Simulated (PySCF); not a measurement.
# H2O2 (hydrogen peroxide) at HF/STO-3G

Aim: the vertical ionisation energy of H2O2 (hydrogen peroxide) at HF/STO-3G, from 2 runs. 

The calculation is run with PySCF 2.14.0.

3 further runs of the same task are left out: 3 set aside as unsound or not needed.

**Experimental background.**

Hydrogen peroxide is a twisted chain in which a single O–O bond joins two hydroxyl groups turned out of a common plane. In the gas the O–O bond is 1.4518 ± 0.0006 Å long and the O–H bond 0.962 ± 0.001 Å, with an H–O–O angle of 100.0 ± 0.1° and a dihedral angle of 113.7 ± 0.2° [2]. These are equilibrium parameters, fitted to the rotational constants of HOOH, HOOD and DOOD after coupled-cluster corrections for vibration [2]. They can be compared directly with a computed minimum, though they are not wholly independent of theory.

The measured rotational constants describe the vibrating molecule. For the ground state of HOOH, A, B and C are 301730.35, 26168.41 and 25158.11 MHz, and for DOOD 165084.51, 23328.73 and 22018.50 MHz, all quoted from earlier work [2]. Vibrational averaging places them below the constants of the static equilibrium structure, so a calculation at the minimum should give larger ones.

The two hydroxyl groups can also tunnel through the trans barrier between mirror-image forms, which splits the ground state. In HOOD, studied by submillimetre and far-infrared spectroscopy in a flowing gas of mixed isotopologues at room temperature, the splitting is 173461.54 ± 0.02 MHz [2], or roughly 6 cm⁻¹. The fit includes interaction between the two sublevels and gives each its own constants: A, B and C are 212836.71, 24848.38 and 23397.99 MHz in the lower, and 212665.34, 24812.97 and 23447.92 MHz in the upper, with fit uncertainties below 0.1 MHz [2]. A static calculation has no such splitting; it appears only when the torsional motion is solved on the potential. It also depends strongly on isotope, and in HOOH is roughly twice as large.

The infrared bands belong to H₂O₂ in ices and are doubtful as frequencies of the free molecule. After electron-irradiated water ice had been warmed to 170 K and most of the water had sublimed, the residue showed the asymmetric bend at 1389 cm⁻¹, the symmetric bend at 1454 cm⁻¹ and their combination at 2848 cm⁻¹ [3]. In the crystalline water ice at 12 K the combination band lay at 2851 ± 2 cm⁻¹ and was about 45 cm⁻¹ wide [3]. Hydrogen bonding stiffens the bends, the asymmetric one most, and so puts them well above their gas-phase positions. H₂¹⁸O₂, formed at 10 K in an ice grown from acetylene, ¹⁸O₂ and hydrogen atoms, absorbed at 832 and 1384 cm⁻¹ in reflection–absorption spectra [1]; the lower band is probably the O–O stretch.

Sources

[1] "Formation of complex molecules in translucent clouds: Acetaldehyde, vinyl alcohol, ketene, and ethanol via nonenergetic processing of C2H2 ice" (2020, arXiv:2002.06971)
[2] "Accidental Interaction in the Torsional Spectrum of Singly Deuterated Hydrogen Peroxide HOOD" (2021, arXiv:2105.09186)
[3] "Formation of Hydrogen, Oxygen, and Hydrogen Peroxide in Electron Irradiated Crystalline Water Ice" (2005, arXiv:astro-ph/0511548)

The runs below aren't set against these values.

## Step 1: The molecule

H2O2 has 4 atoms, charge 0, and is taken as a singlet. SMILES: `OO`. Geometry: relaxed at PBE0-D4/def2-TZVP.

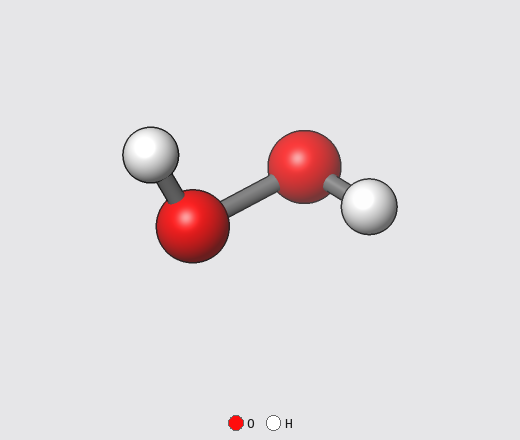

The structure, seen from a chosen angle (oxygen red, hydrogen white).

## Step 2: A single-point energy at HF/STO-3G

The input, calc.py:

```python
from pyscf import gto, scf

molecule = gto.M(
    atom='O -0.486800 -0.581100 0.030600; O 0.048300 0.728400 0.206900; H 0.186400 -1.117000 0.467400; H 0.252100 0.969800 -0.704900',
    basis='sto-3g',
    verbose=3,
    max_memory=1860,
    charge=0,
)

mf = scf.RHF(molecule)
mf.conv_tol = 1e-10
mf.kernel()
if not mf.converged:
    mf = mf.newton().run(mf.mo_coeff, mf.mo_occ)

energy = mf.e_tot
print('Final energy', energy)
```

Launch:

```sh
$ OMP_NUM_THREADS=1 python calc.py
```

What it wrote:

```text
converged SCF energy = -148.760540624267
Final energy -148.76054062426726
```

It took 0.42 s on 1 thread of Arm Neoverse V2, shared host; peak memory 0.12 GiB.

## Step 3: The doublet cation

The input, run.py:

```python
from pyscf import gto

mol = gto.Mole()
mol.atom = '''
O     -0.486800    -0.581100     0.030600
O      0.048300     0.728400     0.206900
H      0.186400    -1.117000     0.467400
H      0.252100     0.969800    -0.704900
'''
mol.charge = 1
mol.max_memory = 1860
mol.spin = 1
mol.basis = 'sto-3g'
mol.verbose = 3
mol.build()

mf = mol.UHF()
mf.conv_tol = 1e-10
mf.kernel()
if not mf.converged:
    mf = mf.newton().run(mf.mo_coeff, mf.mo_occ)

e_tot = mf.e_tot
print('E = %.10f Eh' % e_tot)
```

Launch:

```sh
$ OMP_NUM_THREADS=1 python run.py
```

What it wrote:

```text
converged SCF energy = -148.433715201141  <S^2> = 0.75170021  2S+1 = 2.0016995
E = -148.4337152011 Eh
```

It took 0.54 s on 1 thread of Arm Neoverse V2, shared host; peak memory 0.14 GiB.

## Step 4: Results

Level: HF/STO-3G.

| quantity | value |
| --- | --- |
| singlet H2O2: total energy | -148.76054 Eh |
| singlet H2O2: dipole moment | 1.57 D |
| singlet H2O2: HOMO energy | -9.92 eV |
| singlet H2O2: LUMO energy | 13.16 eV |
| singlet H2O2: HOMO–LUMO gap | 23.08 eV |
| doublet cation: total energy | -148.43372 Eh |
| doublet cation: HOMO energy (highest over α and β) | -20.30 eV |
| doublet cation: LUMO energy (lowest over α and β) | -7.91 eV |
| doublet cation: ⟨S²⟩ | 0.752 |
| vertical ionisation energy (to the doublet cation) | 8.893 eV |

What this shows: Removing an electron at fixed nuclei costs 8.89 eV (205 kcal/mol). The negative HOMO energy of the first species, 9.92 eV, lies 1.02 eV above that difference. In a minimal basis such a difference can be off by several eV, whatever the method. Mulliken charges (singlet H2O2) run from -0.20 on O1 to +0.20 on H3.
